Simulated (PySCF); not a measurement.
Single-point calculation of ZnH$_{2}$O$_{2}$

System: ZnH$_{2}$O$_{2}$, SMILES [OH][Zn][OH].
Method: PBE0/6-31G*, RKS (PySCF 2.14.0).

The geometry comes from this level: PBE0-D4/def2-TZVP.

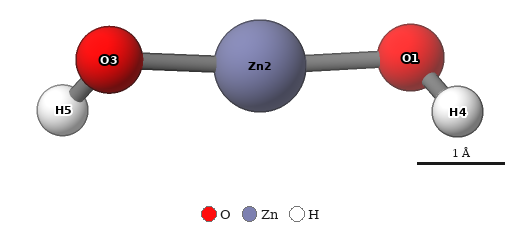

Figure 1. The input geometry (ball-and-stick view, seen on its broad side; atoms are numbered from 1 in the order of the input). Sticks mark near contacts. Bond lengths as drawn: H–O 0.96 Å and O–Zn 1.77 Å.

The input (job.py):
```python
# [OH][Zn][OH]
from pyscf import gto, dft

molecule = gto.Mole()
molecule.atom = '''
O     -0.713000    -0.275500    -1.616200
Zn     0.044300    -0.184300    -0.024000
O      0.834800    -0.256800     1.552900
H     -1.554400     0.177900    -1.691600
H      1.438200     0.465000     1.737600
'''
molecule.charge = 0
molecule.basis = '6-31g*'
molecule.verbose = 4
molecule.max_memory = 1860
molecule.build()

mf = dft.RKS(molecule)
mf.xc = 'pbe0'
mf.grids.level = 4
mf.conv_tol = 1e-10
mf.kernel()
if not mf.converged:
    mf = mf.newton().run(mf.mo_coeff, mf.mo_occ)

e_final = mf.e_tot
print('E = %.10f Eh' % e_final)
```

Launch command:
```bash
OMP_NUM_THREADS=1 python job.py
```

The program's output:
```
PySCF version 2.14.0

[INPUT] num. atoms = 5
[INPUT] num. electrons = 48
[INPUT] charge = 0
[INPUT] spin (= nelec alpha-beta = 2S) = 0
[INPUT] symmetry False subgroup None
[INPUT] Mole.unit = angstrom
[INPUT] Symbol           X                Y                Z      unit          X                Y                Z       unit  Magmom
[INPUT]  1 O     -0.713000000000  -0.275500000000  -1.616200000000 AA   -1.347374726815  -0.520619547318  -3.054175362522 Bohr   0.0
[INPUT]  2 Zn     0.044300000000  -0.184300000000  -0.024000000000 AA    0.083714867318  -0.348276524757  -0.045353426990 Bohr   0.0
[INPUT]  3 O      0.834800000000  -0.256800000000   1.552900000000 AA    1.577543368787  -0.485281668788   2.934555698837 Bohr   0.0
[INPUT]  4 H     -1.554400000000   0.177900000000  -1.691600000000 AA   -2.937390288024   0.336182277560  -3.196660712314 Bohr   0.0
[INPUT]  5 H      1.438200000000   0.465000000000   1.737600000000 AA    2.717804112349   0.878722647923   3.283588114044 Bohr   0.0

nuclear repulsion = 178.092009572264
number of shells = 28
number of NR pGTOs = 159
number of NR cGTOs = 66
basis = 6-31g*
ecp = {}

******** <class 'pyscf.dft.rks.RKS'> ********
method = RKS
initial guess = minao
damping factor = 0
level_shift factor = 0
DIIS = <class 'pyscf.scf.diis.CDIIS'>
diis_start_cycle = 1
diis_space = 8
diis_damp = 0
SCF conv_tol = 1e-10
SCF conv_tol_grad = None
SCF max_cycles = 50
direct_scf = True
direct_scf_tol = 1e-13
XC library pyscf.dft.libxc version 7.0.0
    S. Lehtola, C. Steigemann, M. J.T. Oliveira, and M. A.L. Marques.,  SoftwareX 7, 1–5 (2018)
XC functionals = pbe0
radial grids:
    Treutler-Ahlrichs [JCP 102, 346 (1995); DOI:10.1063/1.469408] (M4) radial grids

becke partition: Becke, JCP 88, 2547 (1988); DOI:10.1063/1.454033
pruning grids: <function nwchem_prune>
grids dens level: 4
symmetrized grids: False
atomic radii adjust function: <function treutler_atomic_radii_adjust>
small_rho_cutoff = 0
Set gradient conv threshold to 1e-05
Initial guess from minao.
tot grids = 118320
init E= -1930.01232607117
  HOMO = -0.387172218056194  LUMO = -0.101376447672611  gap/eV = 7.77690
cycle= 1 E= -1930.08989717001  delta_E= -0.0776  |g|= 1.11  |ddm|= 1.94
  HOMO = -0.107130393136335  LUMO = 0.0179840036418204  gap/eV = 3.40454
cycle= 2 E= -1929.42890662094  delta_E= 0.661  |g|= 2.08  |ddm|= 2.11
  HOMO = -0.301146594510075  LUMO = -0.0316717944548515  gap/eV = 7.33278
cycle= 3 E= -1930.32555288353  delta_E= -0.897  |g|= 0.0895  |ddm|= 1.49
  HOMO = -0.291096728666198  LUMO = -0.0279346666317606  gap/eV = 7.16100
cycle= 4 E= -1930.32726530935  delta_E= -0.00171  |g|= 0.0291  |ddm|= 0.0997
  HOMO = -0.28866804348339  LUMO = -0.0256242959314221  gap/eV = 7.15778
cycle= 5 E= -1930.32736329134  delta_E= -9.8e-05  |g|= 0.0158  |ddm|= 0.0233
  HOMO = -0.289450593628165  LUMO = -0.02579053164277  gap/eV = 7.17456
cycle= 6 E= -1930.3273893213  delta_E= -2.6e-05  |g|= 0.00152  |ddm|= 0.00596
  HOMO = -0.289612823852483  LUMO = -0.0257841405877492  gap/eV = 7.17914
cycle= 7 E= -1930.3273897103  delta_E= -3.89e-07  |g|= 0.000439  |ddm|= 0.00122
  HOMO = -0.289640323979052  LUMO = -0.0257905215925991  gap/eV = 7.17972
cycle= 8 E= -1930.32738973342  delta_E= -2.31e-08  |g|= 7.36e-05  |ddm|= 0.000274
  HOMO = -0.289640710565728  LUMO = -0.0257913039883158  gap/eV = 7.17971
cycle= 9 E= -1930.32738973364  delta_E= -2.22e-10  |g|= 5.91e-05  |ddm|= 7.97e-05
  HOMO = -0.289640775367142  LUMO = -0.0257913724550627  gap/eV = 7.17971
cycle= 10 E= -1930.32738973433  delta_E= -6.89e-10  |g|= 5.23e-06  |ddm|= 3.98e-05
  HOMO = -0.289640121538875  LUMO = -0.0257909855934377  gap/eV = 7.17970
cycle= 11 E= -1930.32738973433  delta_E= -1.82e-12  |g|= 6.13e-07  |ddm|= 3.96e-06
  HOMO = -0.289640016372169  LUMO = -0.0257909422489742  gap/eV = 7.17970
```

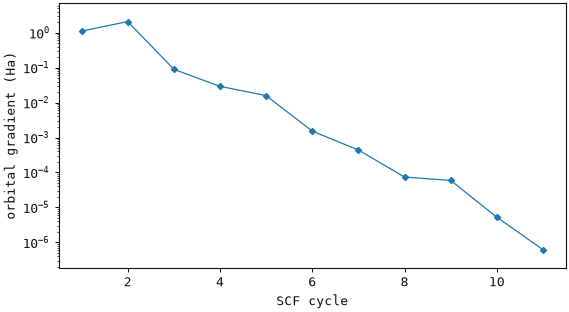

Figure 2. Convergence of the self-consistent field: orbital gradient against the SCF cycle. The residual falls almost steadily, with no more than small rises.

```
Extra cycle  E= -1930.32738973433  delta_E= -4.55e-13  |g|= 5.97e-07  |ddm|= 6.44e-07
converged SCF energy = -1930.32738973433
E = -1930.3273897343 Eh
```

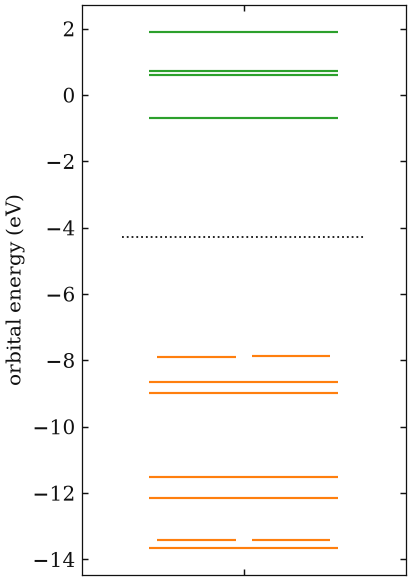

Figure 3. Orbital energies near the frontier; the dotted line parts filled from empty levels, and levels within 0.02 eV of each other stand side by side. Highest filled −7.88 eV, lowest empty −0.70 eV, 7.18 eV apart.

Results in brief:

| quantity | value |
| --- | --- |
| outcome | converged |
| total energy | −1930.327390 hartree |
| basis functions | 66 |
| HOMO | −7.88 eV |
| LUMO | −0.70 eV |
| dipole moment | 2.14 D |
| hardware | 1 thread of Arm Neoverse V1, 24 GiB of memory available, shared host |
| wall time | 7.5 s |
| peak memory | 0.33 GiB |
